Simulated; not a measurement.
## Bi_Zn (0) in a 54-atom cell of ZnS (F-43m)

Wanted: the geometry of Bi_Zn at charge 0 in ZnS (F-43m), and the states that it brings. We take a cell of 54 host atoms with 1 Zn taken out and 1 Bi put in.

Program: an electronic-structure code. Level of theory: plane-wave PAW DFT, r2SCAN; relaxation and single points of a defect supercell. Results are calculated unless marked as measured.

## (1) Set-up

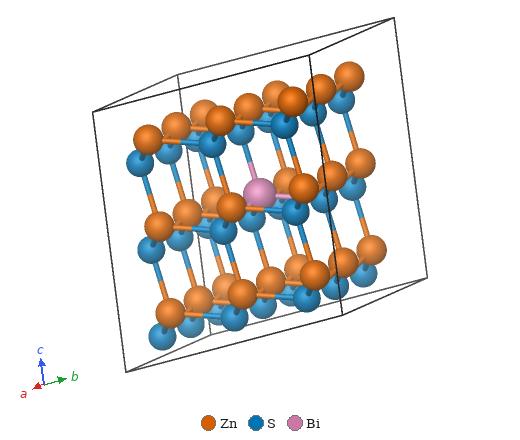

Start, viewed slightly off an axis; zinc orange, sulfur blue, bismuth pink.

The cell holds 54 atoms: 26 Zn, 27 S and 1 Bi. Its edges and angles: a = 11.435 Å, b = 11.435 Å, c = 11.435 Å, α = 60.0°, β = 60.0°, γ = 60.0°. It derives from ZnS (space group F-43m). Nearest the centre at fractional (0.667, 0.333, 0.667): Bi47 at 0.00 Å, S22 at 2.33 Å, S40 at 2.33 Å, S24 at 2.33 Å, S28 at 2.33 Å, Zn43 at 3.81 Å, Zn35 at 3.81 Å, Zn11 at 3.81 Å.

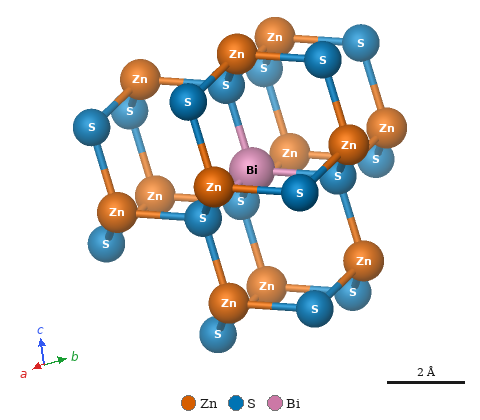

The atoms within 5 Å of the centre.

As a file:

```xyz
54
Lattice="0.0000 8.0855 8.0855 8.0855 0.0000 8.0855 8.0855 8.0855 0.0000" Properties=species:S:1:pos:R:3 pbc="T T T"
Zn    0.0000    0.0000    0.0000
S     4.0427    4.0427    4.0427
Zn    2.6952    2.6952    0.0000
S     6.7379    6.7379    4.0427
Zn    5.3903    5.3903    0.0000
S     9.4331    9.4331    4.0427
Zn    2.6952    0.0000    2.6952
S     6.7379    4.0427    6.7379
Zn    5.3903    2.6952    2.6952
S     9.4331    6.7379    6.7379
Zn    8.0855    5.3903    2.6952
S    12.1282    9.4331    6.7379
Zn    5.3903    0.0000    5.3903
S     9.4331    4.0427    9.4331
Zn    8.0855    2.6952    5.3903
S    12.1282    6.7379    9.4331
Zn   10.7806    5.3903    5.3903
S    14.8234    9.4331    9.4331
Zn    0.0000    2.6952    2.6952
S     4.0427    6.7379    6.7379
Zn    2.6952    5.3903    2.6952
S     6.7379    9.4331    6.7379
Zn    5.3903    8.0855    2.6952
S     9.4331   12.1282    6.7379
Zn    2.6952    2.6952    5.3903
S     6.7379    6.7379    9.4331
Zn    5.3903    5.3903    5.3903
S     9.4331    9.4331    9.4331
Zn    8.0855    8.0855    5.3903
S    12.1282   12.1282    9.4331
Zn    5.3903    2.6952    8.0855
S     9.4331    6.7379   12.1282
Zn    8.0855    5.3903    8.0855
S    12.1282    9.4331   12.1282
Zn   10.7806    8.0855    8.0855
S    14.8234   12.1282   12.1282
Zn    0.0000    5.3903    5.3903
S     4.0427    9.4331    9.4331
Zn    2.6952    8.0855    5.3903
S     6.7379   12.1282    9.4331
Zn    5.3903   10.7806    5.3903
S     9.4331   14.8234    9.4331
Zn    2.6952    5.3903    8.0855
S     6.7379    9.4331   12.1282
Zn    5.3903    8.0855    8.0855
S     9.4331   12.1282   12.1282
Bi    8.0855   10.7806    8.0855
S    12.1282   14.8234   12.1282
Zn    5.3903    5.3903   10.7806
S     9.4331    9.4331   14.8234
Zn    8.0855    8.0855   10.7806
S    12.1282   12.1282   14.8234
Zn   10.7806   10.7806   10.7806
S    14.8234   14.8234   14.8234
```

Known beforehand: the electronic dielectric constant, 6.09, and the static one, 9.21, computed on the host (DFPT, PBEsol, on the r2SCAN cell), and a cell off the functional's own equilibrium shifts the ionic part.

The cell's shortest repeat is 11.4 Å.

Spin is on, and the cell's moment is fixed at 1 μB.

## (2) Geometry, r2SCAN

Random displacements of about 0.05 Å break the site symmetry at the start, so that the relaxation can reach a distorted minimum if there is one. Forces are taken at one point at (¼, ¼, ¼). The electron count is odd, so at least one spin is unpaired; this run locks the moment at 1 μB.

File q0_M1.relax/input.yaml:

```yaml
crystal:
  lattice:
    - [0.0, 2.69516123, 2.69516123]
    - [2.69516123, 0.0, 2.69516123]
    - [2.69516123, 2.69516123, 0.0]
  atoms:
    - { symbol: Zn, position: [0.0, 0.0, 0.0] }
    - { symbol: S, position: [0.75, 0.75, 0.75] }
  supercell: [3, 3, 3]
  defects: [{ substitution: { at: 46, symbol: Bi } }]
basis:
  ecutwfc: 500
  xc_grid: 2
hamiltonian:
  xc: r2scan
  pseudopotentials: { kind: paw, paw: { folder: soft_1 } }
kpoints:
  mp_grid: { grid: [1, 1, 1], shift: [0.25, 0.25, 0.25] }
magnetization:
  spin_polarized: true
  initial_magnetization: 1
  spin_locking: { lock_magnetization: hard }
scf:
  occupations: { method: fixed }
  max_iter: 80
output:
  forces: true
  charged_corrections: { epsilon: 6.09, static_epsilon: 9.21 }
relax:
  f_tol: 0.02
  max_steps: 80
  random_displacement: { amplitude: 0.05, seed: 9567 }
checkpoint:
  write: "../q0_M1.relax.run"
  compress: false
  write_wavefunctions: true
  write_every: 100000
```

On the command line:

```sh
dft run input.yaml --threads 4 --pin off --max-ram 15073MiB --backend cpu --events-out ev --progress --plain --runs-dir out
```

Numbers of over 12 decimals in the logs are rounded to 6 here.

What it wrote:

```text
[... repeated set-up lines and file paths are left out, and long positions are rounded to six places ...]
Warning: This run holds its total moment fixed (magnetization.spin_locking.lock_magnetization: hard) and mixes its density by anderson or broyden (scf.mixing.algorithm, typed or taken by auto). [...]
Engine: dft, x86_64-unknown-linux-gnu
Pseudopotentials: kind: paw
Pseudopotential: Zn, paw, valence charge 12, recommended cutoff 500 eV (meta_gga), soft_1/Zn.paw
Pseudopotential: S, paw, valence charge 6, recommended cutoff 500 eV (meta_gga), soft_1/S.paw
Pseudopotential: Bi, paw, valence charge 15, recommended cutoff 500 eV (meta_gga), soft_1/Bi.paw
Functional definition: r2SCAN
  parameter k0 = 0.174
  parameter k1 = 0.065
  parameter a1 = 4.9479
  exchange = r2scan_x(k0 = k0, k1 = k1, a1 = a1)
  correlation = r2scan_c
Crystal: 54 atoms, lattice volume = 1057.178 Å³
Basis set: ecut = 500 eV, 26813 PW (Γ), exchange–correlation on 180×180×180 points (8 copies of the dense FFT grid, shifted against one another)
Bands: 299, of which v1, the nominal top of the filled ones, is band 245 counted from 1 (244 counted from 0)
Symmetry: 1 space group operations
k-points: 1
Non-local potential: Zn, projectors of the file, l = 0: 2, l = 1: 2, l = 2: 3, l = 3: 1
Non-local potential: S, projectors of the file, l = 0: 2, l = 1: 2, l = 2: 1
Non-local potential: Bi, projectors of the file, l = 0: 2, l = 1: 2, l = 2: 2, l = 3: 1
PAW form: soft (Blöchl's): semilocal exchange-correlation on the pseudo side does not see the compensation charge
PAW frozen core: Zn, regenerated for the run's functional (the file was generated under x = pbe(κ = 0.804, μ = 0.219515), c = pbe(β = 0.066725))
PAW frozen core: S, regenerated for the run's functional (the file was generated under x = pbe(κ = 0.804, μ = 0.219515), c = pbe(β = 0.066725))
PAW frozen core: Bi, regenerated for the run's functional (the file was generated under x = pbe(κ = 0.804, μ = 0.219515), c = pbe(β = 0.066725))
PAW one-centre angular grid: Zn, 590 points (default); XC on 160 Gauss nodes
PAW one-centre angular grid: S, 302 points (default); XC on 160 Gauss nodes
PAW one-centre angular grid: Bi, 590 points (default); XC on 160 Gauss nodes
Initial density: superposition of atomic densities (chi_scale 0.1, normalization cell, long waves kept (reshape's long-wave potential 0.18 eV rms))
Starting moments: Σ|m| = 1 μB on 54 of 54 sites
Initial wavefunctions: pseudopotential atomic-orbital guess
Functional: x = r2scan, c = r2scan; τ floored in thin density (d = 2e-4 eV/Å³)
SCF iter   1: F=—  HF=-123383.708595 eV  |F-HF|=—  |Δ(HF+E_count)|=         —  Δρ=2.83e-2 (↑2.61e-2 ↓2.83e-2)  dr2=2.28e1  dr2_τ=1.11e-1  dr2_m=1.62e-2  M=1.000 μB ∫|m|=1.002 μB  β_m=1.20  ethr=3.10e-3  ⟨swp⟩=5.0  Hψ=2196  notcnv=0  defer=94
preconditioner: auto → Resta (q_TF=auto, 2.399 Å⁻¹)  ε∞=5.2  [insulator: Δε(μ)=0.638 eV  Ē_g=12.275 eV  n_scr=258 (ndim 8)  ℏωp=25.3 eV  f_vac=0.000  ε∞_Penn≈5.2]
spin=Collinear: Resta preconditioning applied to the charge; magnetization (m = ρ↑ − ρ↓) channel mixes plain (no charge-response kernel on spin).
SCF iter   2: F=—  HF=-123381.186354 eV  |F-HF|=—  |Δ(HF+E_count)|=    2.52e0  Δρ=1.57e-2 (↑1.57e-2 ↓1.55e-2)  dr2=9.28e0  dr2_τ=1.30e-2  dr2_m=2.80e-4  M=1.000 μB ∫|m|=1.043 μB  β_m=1.20  ethr=3.10e-3  ⟨swp⟩=3.0  Hψ=1090  notcnv=0  defer=102  κ⁻¹=1.0e0(r=1)
SCF iter   3: F=—  HF=-123380.389289 eV  |F-HF|=—  |Δ(HF+E_count)|=   7.97e-1  Δρ=5.46e-3 (↑5.46e-3 ↓5.42e-3)  dr2=1.41e0  dr2_τ=3.37e-3  dr2_m=1.10e-3  M=1.000 μB ∫|m|=1.071 μB  β_m=1.20  ethr=1.90e-3  ⟨swp⟩=4.0  Hψ=989  notcnv=0  defer=104  κ⁻¹=3.2e-2(r=2)
SCF iter   4: F=—  HF=-123380.350565 eV  |F-HF|=—  |Δ(HF+E_count)|=   3.87e-2  Δρ=2.64e-3 (↑2.64e-3 ↓2.35e-3)  dr2=3.30e-1  dr2_τ=1.51e-3  dr2_m=6.62e-3  M=1.000 μB ∫|m|=1.079 μB  β_m=1.20  ethr=2.89e-4  ⟨swp⟩=3.5  Hψ=1205  notcnv=0  defer=104  κ⁻¹=7.9e-3(r=3)
SCF iter   5: F=—  HF=-123380.371643 eV  |F-HF|=—  |Δ(HF+E_count)|=   2.11e-2  Δρ=2.41e-3 (↑2.41e-3 ↓1.91e-3)  dr2=3.24e-1  dr2_τ=7.94e-4  dr2_m=3.27e-3  M=1.000 μB ∫|m|=1.076 μB  β_m=1.20  ethr=6.76e-5  ⟨swp⟩=3.5  Hψ=986  notcnv=0  defer=105  κ⁻¹=1.4e-3(r=4)
SCF iter   6: F=—  HF=-123380.371463 eV  |F-HF|=—  |Δ(HF+E_count)|=   1.80e-4  Δρ=2.12e-3 (↑2.12e-3 ↓1.79e-3)  dr2=2.65e-1  dr2_τ=5.74e-4  dr2_m=1.66e-3  M=1.000 μB ∫|m|=1.076 μB  β_m=1.20  ethr=6.62e-5  ⟨swp⟩=3.0  Hψ=507  notcnv=0  defer=105  κ⁻¹=2.7e-4(r=5)
SCF iter   7: F=—  HF=-123380.408287 eV  |F-HF|=—  |Δ(HF+E_count)|=   3.68e-2  Δρ=1.94e-3 (↑1.94e-3 ↓5.54e-4)  dr2=2.31e-1  dr2_τ=8.29e-4  dr2_m=8.34e-3  M=1.000 μB ∫|m|=1.082 μB  β_m=1.20  ethr=5.41e-5  ⟨swp⟩=5.0  Hψ=1006  notcnv=0  defer=105  κ⁻¹=2.9e-5(r=6)
SCF iter   8: F=—  HF=-123380.397112 eV  |F-HF|=—  |Δ(HF+E_count)|=   1.12e-2  Δρ=1.08e-3 (↑1.08e-3 ↓5.22e-4)  dr2=6.74e-2  dr2_τ=2.47e-4  dr2_m=2.19e-3  M=1.000 μB ∫|m|=1.077 μB  β_m=1.20  ethr=4.73e-5  ⟨swp⟩=3.0  Hψ=876  notcnv=0  defer=105  κ⁻¹=2.8e-5(r=7)
SCF iter   9: F=—  HF=-123380.394928 eV  |F-HF|=—  |Δ(HF+E_count)|=   2.18e-3  Δρ=3.45e-4 (↑3.45e-4 ↓3.26e-4)  dr2=5.30e-3  dr2_τ=1.87e-5  dr2_m=4.54e-5  M=1.000 μB ∫|m|=1.078 μB  β_m=1.20  ethr=1.38e-5  ⟨swp⟩=4.5  Hψ=1000  notcnv=0  defer=105  κ⁻¹=2.4e-5(r=8)
SCF iter  10: F=—  HF=-123380.395668 eV  |F-HF|=—  |Δ(HF+E_count)|=   7.40e-4  Δρ=2.05e-4 (↑2.05e-4 ↓1.44e-4)  dr2=2.08e-3  dr2_τ=8.44e-6  dr2_m=4.82e-5  M=1.000 μB ∫|m|=1.072 μB  β_m=1.20  ethr=1.08e-6  ⟨swp⟩=2.0  Hψ=1081  notcnv=0  defer=105  κ⁻¹=2.9e-5(r=8)
SCF iter  11: F=—  HF=-123380.396001 eV  |F-HF|=—  |Δ(HF+E_count)|=   3.32e-4  Δρ=1.05e-4 (↑1.05e-4 ↓9.54e-5)  dr2=3.81e-4  dr2_τ=1.72e-6  dr2_m=3.83e-6  M=1.000 μB ∫|m|=1.072 μB  β_m=1.20  ethr=4.25e-7  ⟨swp⟩=2.0  Hψ=982  notcnv=0  defer=105  κ⁻¹=4.0e-5(r=8)
SCF iter  12: F=—  HF=-123380.396260 eV  |F-HF|=—  |Δ(HF+E_count)|=   2.59e-4  Δρ=5.60e-5 (↑5.60e-5 ↓5.28e-5)  dr2=1.38e-4  dr2_τ=3.97e-7  dr2_m=1.23e-6  M=1.000 μB ∫|m|=1.072 μB  β_m=1.20  ethr=7.79e-8  ⟨swp⟩=2.0  Hψ=953  notcnv=0  defer=105  κ⁻¹=2.4e-5(r=8)
SCF iter  13: F=—  HF=-123380.396305 eV  |F-HF|=—  |Δ(HF+E_count)|=   4.58e-5  Δρ=5.95e-5 (↑5.95e-5 ↓2.63e-5)  dr2=2.31e-4  dr2_τ=7.17e-7  dr2_m=6.40e-6  M=1.000 μB ∫|m|=1.072 μB  β_m=1.20  ethr=2.82e-8  ⟨swp⟩=2.0  Hψ=987  notcnv=0  defer=105  κ⁻¹=1.2e-5(r=8)
SCF iter  14: F=—  HF=-123380.396282 eV  |F-HF|=—  |Δ(HF+E_count)|=   2.38e-5  Δρ=1.31e-5 (↑1.31e-5 ↓9.61e-6)  dr2=8.12e-6  dr2_τ=3.68e-8  dr2_m=2.60e-7  M=1.000 μB ∫|m|=1.072 μB  β_m=1.20  ethr=2.04e-9  ⟨swp⟩=3.0  Hψ=2528  notcnv=0  κ⁻¹=3.1e-6(r=8)
[...]
SCF iter   1: F=—  HF=-123384.619499 eV  |F-HF|=—  |Δ(HF+E_count)|=         —  Δρ=2.28e-4 (↑2.12e-4 ↓2.28e-4)  dr2=1.06e-3  dr2_τ=1.67e-3  dr2_m=2.18e-5  M=1.000 μB ∫|m|=1.142 μB  β_m=1.20  ethr=2.08e-6  ⟨swp⟩=5.5  Hψ=1533  notcnv=0  defer=105
SCF iter   2: F=—  HF=-123384.625508 eV  |F-HF|=—  |Δ(HF+E_count)|=   6.01e-3  Δρ=1.56e-4 (↑1.56e-4 ↓1.52e-4)  dr2=4.23e-4  dr2_τ=2.27e-6  dr2_m=9.49e-7  M=1.000 μB ∫|m|=1.142 μB  β_m=1.20  ethr=2.16e-7  ⟨swp⟩=3.0  Hψ=1495  notcnv=0  defer=105  κ⁻¹=1.0e0(r=1)
SCF iter   3: F=—  HF=-123384.625551 eV  |F-HF|=—  |Δ(HF+E_count)|=   4.34e-5  Δρ=1.09e-4 (↑1.08e-4 ↓1.09e-4)  dr2=2.18e-4  dr2_τ=9.28e-7  dr2_m=4.23e-8  M=1.000 μB ∫|m|=1.142 μB  β_m=1.20  ethr=8.64e-8  ⟨swp⟩=2.0  Hψ=711  notcnv=0  defer=103  κ⁻¹=1.8e-2(r=2)
SCF iter   4: F=—  HF=-123384.625617 eV  |F-HF|=—  |Δ(HF+E_count)|=   6.60e-5  Δρ=1.94e-5 (↑1.63e-5 ↓1.94e-5)  dr2=1.65e-5  dr2_τ=4.22e-8  dr2_m=1.87e-7  M=1.000 μB ∫|m|=1.142 μB  β_m=1.20  ethr=4.46e-8  ⟨swp⟩=2.0  Hψ=986  notcnv=0  defer=102  κ⁻¹=9.7e-4(r=3)
SCF iter   5: F=—  HF=-123384.626276 eV  |F-HF|=—  |Δ(HF+E_count)|=   6.59e-4  Δρ=1.23e-5 (↑1.23e-5 ↓1.18e-5)  dr2=8.45e-6  dr2_τ=1.67e-8  dr2_m=1.89e-8  M=1.000 μB ∫|m|=1.142 μB  β_m=1.20  ethr=3.38e-9  ⟨swp⟩=2.0  Hψ=980  notcnv=0  defer=101  κ⁻¹=7.2e-4(r=4)
SCF iter   6: F=—  HF=-123384.626277 eV  |F-HF|=—  |Δ(HF+E_count)|=   1.10e-6  Δρ=3.77e-6 (↑3.51e-6 ↓3.77e-6)  dr2=6.26e-7  dr2_τ=3.76e-9  dr2_m=2.82e-8  M=1.000 μB ∫|m|=1.142 μB  β_m=1.20  ethr=1.73e-9  ⟨swp⟩=2.0  Hψ=986  notcnv=0  defer=101  κ⁻¹=1.5e-4(r=5)
SCF iter   7: F=—  HF=-123384.626277 eV  |F-HF|=—  |Δ(HF+E_count)|=   1.91e-7  Δρ=2.38e-6 (↑2.30e-6 ↓2.38e-6)  dr2=2.36e-7  dr2_τ=7.52e-10  dr2_m=2.58e-9  M=1.000 μB ∫|m|=1.142 μB  β_m=1.20  ethr=1.28e-10  ⟨swp⟩=2.0  Hψ=985  notcnv=0  defer=101  κ⁻¹=3.3e-5(r=6)
SCF iter   8: F=—  HF=-123384.626278 eV  |F-HF|=—  |Δ(HF+E_count)|=   1.06e-7  Δρ=1.09e-6 (↑1.09e-6 ↓1.05e-6)  dr2=4.65e-8  dr2_τ=1.98e-10  dr2_m=9.54e-10  M=1.000 μB ∫|m|=1.142 μB  β_m=1.20  ethr=2.04e-11  ⟨swp⟩=4.5  Hψ=2222  notcnv=0  κ⁻¹=8.4e-6(r=7)
SCF iter   9: F=-123384.626278 eV  HF=-123384.626278 eV  |F-HF|=5.18e-9  |Δ(HF+E_count)|=   3.27e-8  Δρ=5.73e-7 (↑5.42e-7 ↓5.73e-7)  dr2=1.38e-8  dr2_τ=4.89e-11  dr2_m=2.30e-10  M=1.000 μB ∫|m|=1.142 μB  ethr=9.51e-12  ⟨swp⟩=3.0  Hψ=1584  notcnv=0
SCF 9 converged in 9 iterations: F = -123384.626278 eV  dr2 = 1.38e-8
relax step   9: F+E_penalty+E_count = -123384.62627755 eV  Δ(F+E_penalty+E_count) = -9.720e-4 eV  max|allowed force component| = 1.783e-2 eV/Å  Δτ_max = 0.0124 Å  (9 SCF iters, accepted)
NSCF: frozen V_eff on 1 k-points
the band table was solved once a step of the walk had ended and its energy, with any forces and stress, was formed, with the checks that follow a solve (2663 applications of the Hamiltonian). They found nothing against the state; [...]
iter 1 solved again at ethr=2.82e-12 eV; its pass at ethr=3.10e-3 eV (dr2=1.38e-8 eV) is discarded
SCF iter   1: F=—  HF=-123384.626278 eV  |F-HF|=—  |Δ(HF+E_count)|=         —  Δρ=5.73e-7 (↑5.42e-7 ↓5.73e-7)  dr2=1.38e-8  dr2_τ=4.89e-11  dr2_m=2.31e-10  M=1.000 μB ∫|m|=1.142 μB  β_m=1.20  ethr=2.82e-12  ⟨swp⟩=2.0  Hψ=2110  notcnv=0
SCF iter   2: F=-123384.626278 eV  HF=-123384.626278 eV  |F-HF|=3.29e-9  |Δ(HF+E_count)|=   3.41e-9  Δρ=4.25e-7 (↑4.25e-7 ↓4.25e-7)  dr2=8.74e-9  dr2_τ=2.41e-11  dr2_m=2.26e-11  M=1.000 μB ∫|m|=1.142 μB  ethr=2.82e-12  ⟨swp⟩=3.0  Hψ=1520  notcnv=0
SCF 10 converged in 2 iterations: F = -123384.626278 eV  dr2 = 8.74e-9
NSCF: frozen V_eff on 1 k-points
the band table was solved once a step of the walk had ended and its energy, with any forces and stress, was formed, with the checks that follow a solve (1831 applications of the Hamiltonian). They found nothing against the state; [...]
SCF converged after 2 iterations
Stability not checked: this state was not tested for a lower state beside it, because the mixer in use, unlike msr1, does not test its closes by its own steps (another_mixer; see scf.mixing.algorithm and scf.lower_state_search)
Magnetization: 1.0000 μB (245.0000 up, 244.0000 down)
Absolute magnetization: 1.1527 μB (∫|ρ↑−ρ↓|, with the PAW one-centre terms)
Spin contamination: 0.0050 ħ² per cell (⟨S²⟩ above its minimum at these occupations)
Per-site moments (μB) at R_I (Å): [(0.000899542, 0.961470), (-0.000691484, 0.948902), (1.0529596665509864e-6, 0.960837), [... 51 left out ...]
Free energy (F): -123384.626278 eV
Harris-Foulkes:  -123384.626278 eV  (|F-HF|=3.29e-9)
Internal energy: -123384.626278 eV  (E = F + TS)
E sigma→0 (E₀):  -123384.626278 eV
Fermi energy:    7.655077 (↑ 7.655077, ↓ 5.826896) eV
--- Per-component energies (eV) ---
  E_band       = -82.266562
  E_kinetic    = 6930.127204
  E_local      = -60407.398094  (includes V_loc(G=0)·N_el)
  E_nonlocal   = 22825.064497
  E_hartree    = 23096.795840
  E_xc         = -4236.119538
  E_vxc        = -3894.686715  (∫ρ·V_xc dr)
  E_paw        = -77172.286269  (= ΣΔE_a)
  E_vpaw       = -11920.023223  (= ΣTr[D̂ρ^β])
  E_aug_tail   = 0.001982  (compensation charges beyond the density's cutoff)
  E_vtau       = 191.056448  (kinetic-family band-sum trace: ∫τ·v_τ [+ j·A + Jᵃ·Aᵃ] dr)
  E_ewald      = -34413.975522
  E_core_change = -6.836378  (= ΣΔE_core)
  E_smearing   = -0.000000  (= −TS)
  E_closure    = -0.000000  (closes the sum)
  Σ components = -123384.626278   (vs F -123384.626278, Δ=0.00e0)
--- Forces (eV/Å), atoms counted from 1 ---
  atom   1  Zn    -0.00359050    -0.00290034    -0.00012083
  atom   2  S      0.01118504     0.00036608    -0.00316974
  [... 8 atoms left out ...]
  atom  11  Zn     0.00141748     0.00099878    -0.00432835
  [... 10 atoms left out ...]
  atom  22  S      0.01188202    -0.00060765     0.00616652
  [... 1 atom left out ...]
  atom  24  S     -0.00838611    -0.00380601     0.00813495
  atom  25  Zn    -0.00662830     0.00469019     0.00222563
  [... 2 atoms left out ...]
  atom  28  S     -0.00018708    -0.00677178     0.00271864
  [... 6 atoms left out ...]
  atom  35  Zn    -0.00556823     0.00116393    -0.00353105
  [... 4 atoms left out ...]
  atom  40  S      0.00518192    -0.00259774    -0.00464321
  [... 2 atoms left out ...]
  atom  43  Zn    -0.00419967     0.00154073    -0.00099590
  [... 3 atoms left out ...]
  atom  47  Bi     0.00251166     0.00157057     0.00763743
  [... 5 atoms left out ...]
  atom  53  Zn     0.00592403     0.00220950     0.00457065
  [... 1 atom left out ...]
  max |Σ_I F_I| component: 1.31e-3 eV/Å
--- Band table (eV) ---
  k-point 0 ↑: bands = ["-16.6482", "-16.6474", "-16.5042", "-16.5019", [... 291 left out ...] "13.0075", "13.0117", "13.1188", "13.1190"]
  k-point 0 ↓: bands = ["-16.6309", "-16.6300", "-16.3947", "-16.3924", [... 291 left out ...] "13.0258", "13.0292", "13.1281", "13.1283"]
--- Relaxed structure (9 steps of the walk, 9 accepted, 0 SCFs on fresh bases) ---
  F+E_penalty+E_count = -123384.62627755 eV   max|allowed force component| = 1.783e-2 eV/Å
  atoms:
    - { symbol: Zn, position: [-0.000731, -0.002720, -0.000473] }
    - { symbol: S, position: [0.251000, 0.247834, 0.251137] }
    [... 8 atoms left out ...]
    - { symbol: Zn, position: [0.008869, 0.331589, 0.665594] }
    [... 10 atoms left out ...]
    - { symbol: S, position: [0.583591, 0.249697, 0.583685] }
    [... 1 atom left out ...]
    - { symbol: S, position: [0.564132, 0.230480, 0.965151] }
    - { symbol: Zn, position: [0.321291, 0.332356, 0.005095] }
    [... 2 atoms left out ...]
    - { symbol: S, position: [0.565229, 0.628024, 0.565427] }
    [... 6 atoms left out ...]
    - { symbol: Zn, position: [0.321877, 0.670567, 0.666232] }
    [... 4 atoms left out ...]
    - { symbol: S, position: [0.964429, 0.230612, 0.564519] }
    [... 2 atoms left out ...]
    - { symbol: Zn, position: [0.665469, 0.331663, 0.009068] }
    [... 3 atoms left out ...]
    - { symbol: Bi, position: [0.692135, 0.356129, 0.692817] }
    [... 5 atoms left out ...]
    - { symbol: Zn, position: [0.665490, 0.674273, 0.665623] }
    [... 1 atom left out ...]
```

It took 8.8 min on 4 threads of Intel Xeon Platinum 8259CL at 2.50GHz (Skylake/Cascade Lake), shared host; peak memory 5.1 GiB; 34 min of CPU time.

(Part 1 of 2 ends here.)

[Logs are printed without paths, hosts, clocks, repeated set-up lines and the standing remarks that a program may print on its own settings, such as how far it seeks lower states.]

[Hosts, paths, dates, database ids (printed as entryN), source tags and the programs' standing remarks are cut or masked in the printed files.]

[A defect's name tells the site on which it was built; relaxed atoms can leave that site.]

[For some hosts the program warned that the k-mesh of the response run may be too coarse for force constants and the static dielectric constant; such warnings are not shown here.]
